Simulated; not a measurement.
# CaO (Fm-3m): Cu_i (void), q = 0

One charge state (0) of a interstitial in CaO (Fm-3m), run in a cell of 54 host atoms with 1 Cu put in.

Program: an electronic-structure code. Level of theory: plane-wave PAW DFT, r2SCAN; relaxation and single points of a defect supercell. Results are calculated unless marked as measured.

### 1. The structure

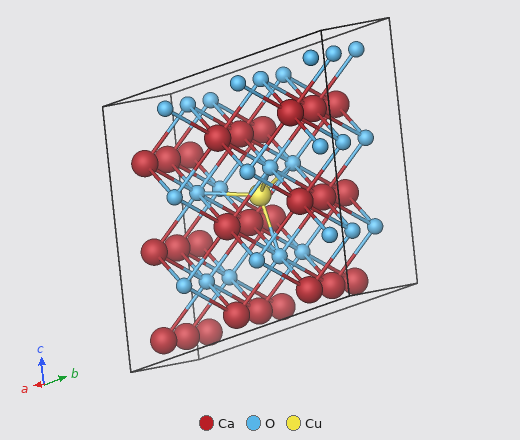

Start, viewed slightly off an axis; calcium red, oxygen blue, copper yellow. Bonds to atoms that aren't drawn are left out.

The cell holds 55 atoms: 27 Ca, 27 O and 1 Cu. Its edges and angles: a = 10.173 Å, b = 10.173 Å, c = 10.173 Å, α = 60.0°, β = 60.0°, γ = 60.0°. It derives from CaO (space group Fm-3m). Nearest the centre at fractional (0.083, 0.750, 0.750): Cu55 at 0.00 Å, O54 at 2.08 Å, Ca17 at 2.08 Å, Ca5 at 2.08 Å, O16 at 2.08 Å, O12 at 2.08 Å, Ca13 at 2.08 Å, Ca35 at 2.08 Å.

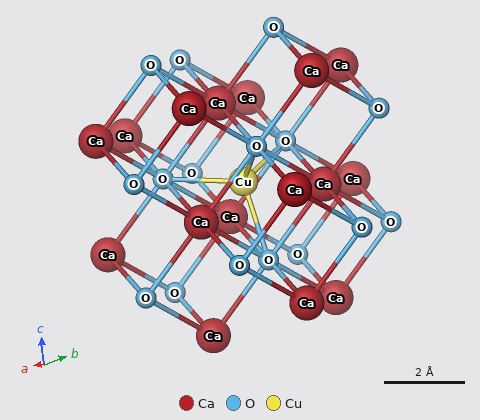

The atoms within 5 Å of the centre.

Coordinates:

```xyz
55
Lattice="0.0000 7.1931 7.1931 7.1931 0.0000 7.1931 7.1931 7.1931 0.0000" Properties=species:S:1:pos:R:3 pbc="T T T"
Ca    0.0000    0.0000    0.0000
O     2.3977    2.3977    2.3977
Ca    2.3977    2.3977    0.0000
O     4.7954    4.7954    2.3977
Ca    4.7954    4.7954    0.0000
O     7.1931    7.1931    2.3977
Ca    2.3977    0.0000    2.3977
O     4.7954    2.3977    4.7954
Ca    4.7954    2.3977    2.3977
O     7.1931    4.7954    4.7954
Ca    7.1931    4.7954    2.3977
O     9.5908    7.1931    4.7954
Ca    4.7954    0.0000    4.7954
O     7.1931    2.3977    7.1931
Ca    7.1931    2.3977    4.7954
O     9.5908    4.7954    7.1931
Ca    9.5908    4.7954    4.7954
O    11.9885    7.1931    7.1931
Ca    0.0000    2.3977    2.3977
O     2.3977    4.7954    4.7954
Ca    2.3977    4.7954    2.3977
O     4.7954    7.1931    4.7954
Ca    4.7954    7.1931    2.3977
O     7.1931    9.5908    4.7954
Ca    2.3977    2.3977    4.7954
O     4.7954    4.7954    7.1931
Ca    4.7954    4.7954    4.7954
O     7.1931    7.1931    7.1931
Ca    7.1931    7.1931    4.7954
O     9.5908    9.5908    7.1931
Ca    4.7954    2.3977    7.1931
O     7.1931    4.7954    9.5908
Ca    7.1931    4.7954    7.1931
O     9.5908    7.1931    9.5908
Ca    9.5908    7.1931    7.1931
O    11.9885    9.5908    9.5908
Ca    0.0000    4.7954    4.7954
O     2.3977    7.1931    7.1931
Ca    2.3977    7.1931    4.7954
O     4.7954    9.5908    7.1931
Ca    4.7954    9.5908    4.7954
O     7.1931   11.9885    7.1931
Ca    2.3977    4.7954    7.1931
O     4.7954    7.1931    9.5908
Ca    4.7954    7.1931    7.1931
O     7.1931    9.5908    9.5908
Ca    7.1931    9.5908    7.1931
O     9.5908   11.9885    9.5908
Ca    4.7954    4.7954    9.5908
O     7.1931    7.1931   11.9885
Ca    7.1931    7.1931    9.5908
O     9.5908    9.5908   11.9885
Ca    9.5908    9.5908    9.5908
O    11.9885   11.9885   11.9885
Cu   10.7896    5.9942    5.9942
```

Screening for the image-charge correction: ε∞ = 3.85, ε0 = 16.67, computed on the host (DFPT, PBEsol, on the r2SCAN cell), and a cell off the functional's own equilibrium shifts the ionic part.

The cell's shortest repeat is 10.2 Å.

The total moment is held at 1 μB.

### 2. Geometry, r2SCAN

Random displacements of about 0.05 Å break the site symmetry at the start, so that the relaxation can reach a distorted minimum if there is one. Forces are taken at one point at (¼, ¼, ¼). The electron count is odd, so at least one spin is unpaired; this run locks the moment at 1 μB.

Contents of q0_M1.relax/input.yaml:

```yaml
crystal:
  lattice:
    - [0.0, 2.39769239, 2.39769239]
    - [2.39769239, 0.0, 2.39769239]
    - [2.39769239, 2.39769239, 0.0]
  atoms:
    - { symbol: Ca, position: [0.0, 0.0, 0.0] }
    - { symbol: O, position: [0.5, 0.5, 0.5] }
  supercell: [3, 3, 3]
  defects: [{ interstitial: { symbol: Cu, position: [0.083333, 0.75, 0.75] } }]
basis:
  ecutwfc: 500
  xc_grid: 2
hamiltonian:
  xc: r2scan
  pseudopotentials: { kind: paw, paw: { folder: soft_1 } }
kpoints:
  mp_grid: { grid: [1, 1, 1], shift: [0.25, 0.25, 0.25] }
magnetization:
  spin_polarized: true
  initial_magnetization: 1
  spin_locking: { lock_magnetization: hard }
scf:
  occupations: { method: fixed }
  max_iter: 80
output:
  forces: true
  charged_corrections: { epsilon: 3.85, static_epsilon: 16.67 }
relax:
  f_tol: 0.02
  max_steps: 80
  random_displacement: { amplitude: 0.05, seed: 770 }
checkpoint:
  write: "../q0_M1.relax.run"
  compress: false
  write_wavefunctions: true
  write_every: 100000
```

Started as:

```bash
$ dft run input.yaml --threads 4 --pin off --max-ram 15073MiB --backend cpu --events-out ev --progress --plain --runs-dir out
```

Numbers of over 12 decimals in the logs are rounded to 6 here.

Output:

```text
[... repeated set-up lines and file paths are left out, and long positions are rounded to six places ...]
Warning: This run holds its total moment fixed (magnetization.spin_locking.lock_magnetization: hard) and mixes its density by anderson or broyden (scf.mixing.algorithm, typed or taken by auto). [...]
Engine: dft, x86_64-unknown-linux-gnu
Pseudopotentials: kind: paw
Pseudopotential: Ca, paw, valence charge 10, recommended cutoff 500 eV (meta_gga), soft_1/Ca.paw
Pseudopotential: O, paw, valence charge 6, recommended cutoff 500 eV (meta_gga), soft_1/O.paw
Pseudopotential: Cu, paw, valence charge 19, recommended cutoff 500 eV (meta_gga), soft_1/Cu.paw
Functional definition: r2SCAN
  parameter k0 = 0.174
  parameter k1 = 0.065
  parameter a1 = 4.9479
  exchange = r2scan_x(k0 = k0, k1 = k1, a1 = a1)
  correlation = r2scan_c
Crystal: 55 atoms, lattice volume = 744.345 Å³
Basis set: ecut = 500 eV, 18883 PW (Γ), exchange–correlation on 150×150×150 points (8 copies of the dense FFT grid, shifted against one another)
Bands: 281, of which v1, the nominal top of the filled ones, is band 226 counted from 1 (225 counted from 0)
Symmetry: 1 space group operations
k-points: 1
Non-local potential: Ca, projectors of the file, l = 0: 3, l = 1: 2, l = 2: 2
Non-local potential: O, projectors of the file, l = 0: 2, l = 1: 2, l = 2: 1
Non-local potential: Cu, projectors of the file, l = 0: 3, l = 1: 2, l = 2: 3, l = 3: 1
PAW form: soft (Blöchl's): semilocal exchange-correlation on the pseudo side does not see the compensation charge
PAW frozen core: Ca, regenerated for the run's functional (the file was generated under x = pbe(κ = 0.804, μ = 0.219515), c = pbe(β = 0.066725))
PAW frozen core: O, regenerated for the run's functional (the file was generated under x = pbe(κ = 0.804, μ = 0.219515), c = pbe(β = 0.066725))
PAW frozen core: Cu, regenerated for the run's functional (the file was generated under x = pbe(κ = 0.804, μ = 0.219515), c = pbe(β = 0.066725))
PAW one-centre angular grid: Ca, 302 points (default); XC on 160 Gauss nodes
PAW one-centre angular grid: O, 302 points (default); XC on 160 Gauss nodes
PAW one-centre angular grid: Cu, 590 points (default); XC on 160 Gauss nodes
Initial density: superposition of atomic densities (chi_scale 0.1, normalization cell, long waves kept (reshape's long-wave potential 0.06 eV rms))
Starting moments: Σ|m| = 1 μB on 55 of 55 sites
Initial wavefunctions: pseudopotential atomic-orbital guess
Functional: x = r2scan, c = r2scan; τ floored in thin density (d = 2e-4 eV/Å³)
SCF iter   1: F=—  HF=-71266.692590 eV  |F-HF|=—  |Δ(HF+E_count)|=         —  Δρ=4.77e-2 (↑4.77e-2 ↓4.69e-2)  dr2=5.84e1  dr2_τ=3.48e-1  dr2_m=9.87e-3  M=1.000 μB ∫|m|=1.005 μB  β_m=1.20  ethr=3.10e-3  ⟨swp⟩=5.0  Hψ=1754  notcnv=0  defer=106
preconditioner: auto → Resta (q_TF=auto, 2.510 Å⁻¹)  ε∞=3.3  [insulator: Δε(μ)=0.189 eV  Ē_g=17.833 eV  n_scr=180 (ndim 8)  ℏωp=26.8 eV  f_vac=0.000  ε∞_Penn≈3.3]
spin=Collinear: Resta preconditioning applied to the charge; magnetization (m = ρ↑ − ρ↓) channel mixes plain (no charge-response kernel on spin).
SCF iter   2: F=—  HF=-71260.258367 eV  |F-HF|=—  |Δ(HF+E_count)|=    6.43e0  Δρ=2.01e-2 (↑2.01e-2 ↓1.99e-2)  dr2=1.16e1  dr2_τ=2.20e-1  dr2_m=3.91e-3  M=1.000 μB ∫|m|=1.043 μB  β_m=1.20  ethr=3.10e-3  ⟨swp⟩=2.5  Hψ=1380  notcnv=0  defer=106  κ⁻¹=1.0e0(r=1)
SCF iter   3: F=—  HF=-71259.670415 eV  |F-HF|=—  |Δ(HF+E_count)|=   5.88e-1  Δρ=1.28e-2 (↑1.28e-2 ↓1.25e-2)  dr2=5.23e0  dr2_τ=5.33e-2  dr2_m=5.19e-3  M=1.000 μB ∫|m|=1.046 μB  β_m=1.20  ethr=2.57e-3  ⟨swp⟩=2.0  Hψ=932  notcnv=0  defer=99  κ⁻¹=6.9e-2(r=2)
SCF iter   4: F=—  HF=-71260.534517 eV  |F-HF|=—  |Δ(HF+E_count)|=   8.64e-1  Δρ=7.73e-3 (↑7.73e-3 ↓7.37e-3)  dr2=1.71e0  dr2_τ=2.06e-2  dr2_m=3.47e-3  M=1.000 μB ∫|m|=1.061 μB  β_m=1.20  ethr=1.16e-3  ⟨swp⟩=3.0  Hψ=770  notcnv=0  defer=106  κ⁻¹=2.8e-2(r=3)
SCF iter   5: F=—  HF=-71261.055265 eV  |F-HF|=—  |Δ(HF+E_count)|=   5.21e-1  Δρ=3.62e-3 (↑3.57e-3 ↓3.62e-3)  dr2=2.45e-1  dr2_τ=4.72e-3  dr2_m=8.11e-5  M=1.000 μB ∫|m|=1.077 μB  β_m=1.20  ethr=3.78e-4  ⟨swp⟩=2.0  Hψ=1061  notcnv=0  defer=105  κ⁻¹=1.4e-3(r=4)
SCF iter   6: F=—  HF=-71261.085178 eV  |F-HF|=—  |Δ(HF+E_count)|=   2.99e-2  Δρ=1.94e-3 (↑1.94e-3 ↓1.80e-3)  dr2=5.99e-2  dr2_τ=1.33e-3  dr2_m=5.44e-4  M=1.000 μB ∫|m|=1.078 μB  β_m=1.20  ethr=5.42e-5  ⟨swp⟩=2.5  Hψ=646  notcnv=0  defer=107  κ⁻¹=6.6e-4(r=5)
SCF iter   7: F=—  HF=-71261.097996 eV  |F-HF|=—  |Δ(HF+E_count)|=   1.28e-2  Δρ=5.76e-4 (↑5.76e-4 ↓4.18e-4)  dr2=3.95e-3  dr2_τ=7.88e-5  dr2_m=1.07e-4  M=1.000 μB ∫|m|=1.078 μB  β_m=1.20  ethr=1.33e-5  ⟨swp⟩=3.5  Hψ=865  notcnv=0  defer=106  κ⁻¹=6.6e-5(r=6)
SCF iter   8: F=—  HF=-71261.101928 eV  |F-HF|=—  |Δ(HF+E_count)|=   3.93e-3  Δρ=3.41e-4 (↑3.34e-4 ↓3.41e-4)  dr2=1.52e-3  dr2_τ=3.87e-5  dr2_m=8.33e-7  M=1.000 μB ∫|m|=1.078 μB  β_m=1.20  ethr=8.76e-7  ⟨swp⟩=2.0  Hψ=929  notcnv=0  defer=106  κ⁻¹=1.0e-5(r=7)
SCF iter   9: F=—  HF=-71261.103388 eV  |F-HF|=—  |Δ(HF+E_count)|=   1.46e-3  Δρ=1.80e-4 (↑1.80e-4 ↓1.65e-4)  dr2=3.74e-4  dr2_τ=8.93e-6  dr2_m=9.85e-7  M=1.000 μB ∫|m|=1.077 μB  β_m=1.20  ethr=3.37e-7  ⟨swp⟩=2.5  Hψ=974  notcnv=0  defer=106  κ⁻¹=1.2e-6(r=8)
SCF iter  10: F=—  HF=-71261.103589 eV  |F-HF|=—  |Δ(HF+E_count)|=   2.01e-4  Δρ=8.14e-5 (↑8.14e-5 ↓8.08e-5)  dr2=1.08e-4  dr2_τ=9.37e-7  dr2_m=8.32e-8  M=1.000 μB ∫|m|=1.076 μB  β_m=1.20  ethr=8.29e-8  ⟨swp⟩=2.0  Hψ=1014  notcnv=0  defer=107  κ⁻¹=2.4e-6(r=8)
SCF iter  11: F=—  HF=-71261.103564 eV  |F-HF|=—  |Δ(HF+E_count)|=   2.59e-5  Δρ=1.53e-5 (↑1.46e-5 ↓1.53e-5)  dr2=3.23e-6  dr2_τ=6.99e-8  dr2_m=1.62e-7  M=1.000 μB ∫|m|=1.076 μB  β_m=1.20  ethr=2.22e-9  ⟨swp⟩=3.0  Hψ=1825  notcnv=0  κ⁻¹=1.1e-6(r=8)
SCF iter  12: F=-71261.103572 eV  HF=-71261.103568 eV  |F-HF|=3.50e-6  |Δ(HF+E_count)|=   4.81e-6  Δρ=1.26e-5 (↑1.18e-5 ↓1.26e-5)  dr2=1.71e-6  dr2_τ=3.62e-8  dr2_m=8.24e-9  M=1.000 μB ∫|m|=1.076 μB  ethr=7.15e-10  ⟨swp⟩=3.5  Hψ=1473  notcnv=0
SCF 1 converged in 12 iterations: F = -71261.103572 eV  dr2 = 1.71e-6
  greatest PAW one-centre occupation: 1.002 electrons in one spin orbital (limit 2), on the Cu atom at site 54 (counted from 0), in its partial waves of l = 0
relax step   1: F+E_penalty+E_count = -71261.10357194 eV  Δ(F+E_penalty+E_count) = +0.000e0 eV  max|allowed force component| = 3.871e0 eV/Å  Δτ_max = 0.0000 Å  (12 SCF iters, dr2 threshold 1.00e-5 eV, accepted)
[... the SCF cycles and remarks between the steps are left out from here to the last step ...]
relax step   2: F+E_penalty+E_count = -71264.05016460 eV  Δ(F+E_penalty+E_count) = -2.947e0 eV  max|allowed force component| = 1.091e0 eV/Å  Δτ_max = 0.1962 Å  (9 SCF iters, dr2 threshold 1.00e-4 eV, accepted)
relax step   3: F+E_penalty+E_count = -71264.36828124 eV  Δ(F+E_penalty+E_count) = -3.181e-1 eV  max|allowed force component| = 6.100e-1 eV/Å  Δτ_max = 0.0575 Å  (6 SCF iters, dr2 threshold 7.43e-5 eV, accepted)
relax step   4: F+E_penalty+E_count = -71264.53482591 eV  Δ(F+E_penalty+E_count) = -1.665e-1 eV  max|allowed force component| = 7.060e-2 eV/Å  Δτ_max = 0.0895 Å  (8 SCF iters, dr2 threshold 2.95e-5 eV, accepted)
relax step   5: F+E_penalty+E_count = -71264.53319351 eV  Δ(F+E_penalty+E_count) = +1.632e-3 eV  max|allowed force component| = 8.740e-2 eV/Å  Δτ_max = 0.0238 Å  (9 SCF iters, rejected (line search))
SCF iter   1: F=—  HF=-71264.528039 eV  |F-HF|=—  |Δ(HF+E_count)|=         —  Δρ=4.49e-4 (↑4.49e-4 ↓4.19e-4)  dr2=4.26e-3  dr2_τ=1.60e-2  dr2_m=3.05e-5  M=1.000 μB ∫|m|=1.112 μB  β_m=1.20  ethr=9.97e-6  ⟨swp⟩=5.5  Hψ=1406  notcnv=0  defer=106
SCF iter   2: F=—  HF=-71264.536515 eV  |F-HF|=—  |Δ(HF+E_count)|=   8.48e-3  Δρ=2.61e-4 (↑2.58e-4 ↓2.61e-4)  dr2=1.78e-3  dr2_τ=3.51e-5  dr2_m=1.19e-6  M=1.000 μB ∫|m|=1.112 μB  β_m=1.20  ethr=9.44e-7  ⟨swp⟩=2.0  Hψ=1060  notcnv=0  defer=106  κ⁻¹=1.0e0(r=1)
SCF iter   3: F=—  HF=-71264.536278 eV  |F-HF|=—  |Δ(HF+E_count)|=   2.37e-4  Δρ=1.57e-4 (↑1.57e-4 ↓1.57e-4)  dr2=5.96e-4  dr2_τ=1.17e-5  dr2_m=1.92e-7  M=1.000 μB ∫|m|=1.112 μB  β_m=1.20  ethr=3.94e-7  ⟨swp⟩=2.0  Hψ=773  notcnv=0  defer=105  κ⁻¹=2.1e-2(r=2)
SCF iter   4: F=—  HF=-71264.536276 eV  |F-HF|=—  |Δ(HF+E_count)|=   1.95e-6  Δρ=4.93e-5 (↑4.92e-5 ↓4.93e-5)  dr2=4.76e-5  dr2_τ=1.18e-6  dr2_m=6.56e-8  M=1.000 μB ∫|m|=1.112 μB  β_m=1.20  ethr=1.32e-7  ⟨swp⟩=2.0  Hψ=855  notcnv=0  defer=96  κ⁻¹=1.1e-3(r=3)
SCF iter   5: F=—  HF=-71264.537748 eV  |F-HF|=—  |Δ(HF+E_count)|=   1.47e-3  Δρ=2.44e-5 (↑2.42e-5 ↓2.44e-5)  dr2=1.32e-5  dr2_τ=2.72e-7  dr2_m=3.30e-8  M=1.000 μB ∫|m|=1.112 μB  β_m=1.20  ethr=1.05e-8  ⟨swp⟩=2.0  Hψ=687  notcnv=0  defer=96  κ⁻¹=3.2e-4(r=4)
SCF iter   6: F=—  HF=-71264.537750 eV  |F-HF|=—  |Δ(HF+E_count)|=   1.96e-6  Δρ=9.16e-6 (↑9.16e-6 ↓8.50e-6)  dr2=1.87e-6  dr2_τ=3.62e-8  dr2_m=2.06e-8  M=1.000 μB ∫|m|=1.112 μB  β_m=1.20  ethr=2.93e-9  ⟨swp⟩=2.0  Hψ=855  notcnv=0  defer=96  κ⁻¹=6.9e-5(r=5)
SCF iter   7: F=—  HF=-71264.537750 eV  |F-HF|=—  |Δ(HF+E_count)|=   3.89e-7  Δρ=4.84e-6 (↑4.81e-6 ↓4.84e-6)  dr2=4.35e-7  dr2_τ=1.10e-8  dr2_m=1.45e-9  M=1.000 μB ∫|m|=1.112 μB  β_m=1.20  ethr=4.15e-10  ⟨swp⟩=2.0  Hψ=691  notcnv=0  defer=96  κ⁻¹=1.6e-5(r=6)
SCF iter   8: F=-71264.537750 eV  HF=-71264.537750 eV  |F-HF|=4.00e-8  |Δ(HF+E_count)|=   1.17e-7  Δρ=2.64e-6 (↑2.60e-6 ↓2.64e-6)  dr2=9.84e-8  dr2_τ=3.13e-9  dr2_m=1.14e-10  M=1.000 μB ∫|m|=1.112 μB  ethr=2.22e-11  ⟨swp⟩=2.0  Hψ=1933  notcnv=0
SCF 6 converged in 8 iterations: F = -71264.537750 eV  dr2 = 9.84e-8
relax step   6: F+E_penalty+E_count = -71264.53775048 eV  Δ(F+E_penalty+E_count) = -2.925e-3 eV  max|allowed force component| = 1.881e-2 eV/Å  Δτ_max = 0.0100 Å  (8 SCF iters, accepted)
NSCF: frozen V_eff on 1 k-points
the band table was solved once a step of the walk had ended and its energy, with any forces and stress, was formed, with the checks that follow a solve (2523 applications of the Hamiltonian). They found nothing against the state; [...]
iter 1 solved again at ethr=2.18e-11 eV; its pass at ethr=3.10e-3 eV (dr2=9.84e-8 eV) is discarded
SCF iter   1: F=—  HF=-71264.537750 eV  |F-HF|=—  |Δ(HF+E_count)|=         —  Δρ=2.63e-6 (↑2.60e-6 ↓2.63e-6)  dr2=9.84e-8  dr2_τ=3.13e-9  dr2_m=1.14e-10  M=1.000 μB ∫|m|=1.112 μB  β_m=1.20  ethr=2.18e-11  ⟨swp⟩=1.0  Hψ=1566  notcnv=0
SCF iter   2: F=-71264.537750 eV  HF=-71264.537750 eV  |F-HF|=2.89e-8  |Δ(HF+E_count)|=   2.24e-8  Δρ=1.91e-6 (↑1.91e-6 ↓1.91e-6)  dr2=5.36e-8  dr2_τ=1.75e-9  dr2_m=8.13e-12  M=1.000 μB ∫|m|=1.112 μB  ethr=2.18e-11  ⟨swp⟩=3.0  Hψ=1470  notcnv=0
SCF 7 converged in 2 iterations: F = -71264.537750 eV  dr2 = 5.36e-8
NSCF: frozen V_eff on 1 k-points
the band table was solved once a step of the walk had ended and its energy, with any forces and stress, was formed, with the checks that follow a solve (1797 applications of the Hamiltonian). They found nothing against the state; [...]
SCF converged after 2 iterations
Stability not checked: this state was not tested for a lower state beside it, because the mixer in use, unlike msr1, does not test its closes by its own steps (another_mixer; see scf.mixing.algorithm and scf.lower_state_search)
Magnetization: 1.0000 μB (226.0000 up, 225.0000 down)
Absolute magnetization: 1.1222 μB (∫|ρ↑−ρ↓|, with the PAW one-centre terms)
Spin contamination: 0.0005 ħ² per cell (⟨S²⟩ above its minimum at these occupations)
Per-site moments (μB) at R_I (Å): [(0.012885, 0.986025), (-0.00033262, 0.985682), (0.012155, 0.983279), [... 52 left out ...]
Free energy (F): -71264.537750 eV
Harris-Foulkes:  -71264.537750 eV  (|F-HF|=2.89e-8)
Internal energy: -71264.537750 eV  (E = F + TS)
E sigma→0 (E₀):  -71264.537750 eV
Fermi energy:    12.249169 (↑ 12.249169, ↓ 8.558707) eV
--- Per-component energies (eV) ---
  E_band       = -3418.601367
  E_kinetic    = 11805.274348
  E_local      = -30911.922888  (includes V_loc(G=0)·N_el)
  E_nonlocal   = 4733.996656
  E_hartree    = 11085.743966
  E_xc         = -5470.628945
  E_vxc        = -7791.230520  (∫ρ·V_xc dr)
  E_paw        = -29812.925418  (= ΣΔE_a)
  E_vpaw       = -3904.042600  (= ΣTr[D̂ρ^β])
  E_aug_tail   = 0.007503  (compensation charges beyond the density's cutoff)
  E_vtau       = 477.832007  (kinetic-family band-sum trace: ∫τ·v_τ [+ j·A + Jᵃ·Aᵃ] dr)
  E_ewald      = -32686.961487
  E_core_change = -7.121487  (= ΣΔE_core)
  E_smearing   = -0.000000  (= −TS)
  E_closure    = -0.000000  (closes the sum)
  Σ components = -71264.537750   (vs F -71264.537750, Δ=0.00e0)
--- Forces (eV/Å), atoms counted from 1 ---
  atom   1  Ca    -0.00044964     0.00201884    -0.00895852
  atom   2  O      0.00362282     0.00201526     0.00560996
  [... 2 atoms left out ...]
  atom   5  Ca     0.00703484     0.00337593     0.00009443
  [... 6 atoms left out ...]
  atom  12  O      0.00364070     0.00572677    -0.00605903
  atom  13  Ca    -0.00010121    -0.00834700     0.01705423
  [... 2 atoms left out ...]
  atom  16  O      0.00437601     0.00211590    -0.00244867
  atom  17  Ca     0.01969621     0.01192806     0.00868479
  atom  18  O     -0.00205148    -0.00343497     0.00066093
  [... 16 atoms left out ...]
  atom  35  Ca     0.00551210    -0.00309566    -0.00056771
  [... 12 atoms left out ...]
  atom  48  O     -0.00285880    -0.00288676    -0.01296332
  [... 5 atoms left out ...]
  atom  54  O      0.00042656     0.00594702     0.00117425
  atom  55  Cu     0.00091478    -0.01072486     0.00180589
  max |Σ_I F_I| component: 5.88e-2 eV/Å
--- Band table (eV) ---
  k-point 0 ↑: bands = ["-105.8722", "-61.7699", "-61.7598", "-61.7570", [... 273 left out ...] "16.1253", "16.1260", "16.1529", "16.2300"]
  k-point 0 ↓: bands = ["-105.8875", "-61.7793", "-61.7748", "-61.7722", [... 273 left out ...] "16.1505", "16.1512", "16.2096", "16.2685"]
--- Relaxed structure (6 steps of the walk, 5 accepted, 0 SCFs on fresh bases) ---
  F+E_penalty+E_count = -71264.53775048 eV   max|allowed force component| = 1.881e-2 eV/Å
  atoms:
    - { symbol: Ca, position: [-0.000197, 3.5572131522456965e-5, 0.000817] }
    - { symbol: O, position: [0.165244, 0.166925, 0.167992] }
    [... 2 atoms left out ...]
    - { symbol: Ca, position: [-0.011539, 0.033567, 0.656418] }
    [... 6 atoms left out ...]
    - { symbol: O, position: [0.166620, 0.499574, 0.834542] }
    - { symbol: Ca, position: [-0.011720, 0.655318, 0.035221] }
    [... 2 atoms left out ...]
    - { symbol: O, position: [0.166406, 0.833609, 0.500788] }
    - { symbol: Ca, position: [-0.012692, 0.654478, 0.655191] }
    - { symbol: O, position: [0.165704, 0.832762, 0.833888] }
    [... 16 atoms left out ...]
    - { symbol: Ca, position: [0.366798, 0.655483, 0.656416] }
    [... 12 atoms left out ...]
    - { symbol: O, position: [0.830369, 0.497490, 0.835764] }
    [... 5 atoms left out ...]
    - { symbol: O, position: [0.832493, 0.833687, 0.834542] }
    - { symbol: Cu, position: [0.082112, 0.748729, 0.750660] }
```

Run time: 3.3 min. Hardware: 4 threads of Intel Xeon Platinum 8259CL at 2.50GHz (Skylake/Cascade Lake), shared host; peak memory 3.4 GiB.

(Continued in part 2 of 2.)

[Logs are printed without paths, hosts, clocks, repeated set-up lines and the standing remarks that a program may print on its own settings, such as how far it seeks lower states.]

[Hosts, paths, dates, database ids (printed as entryN), source tags and the programs' standing remarks are cut or masked in the printed files.]

[A defect's name tells the site on which it was built; relaxed atoms can leave that site.]

[For some hosts the program warned that the k-mesh of the response run may be too coarse for force constants and the static dielectric constant; such warnings are not shown here.]
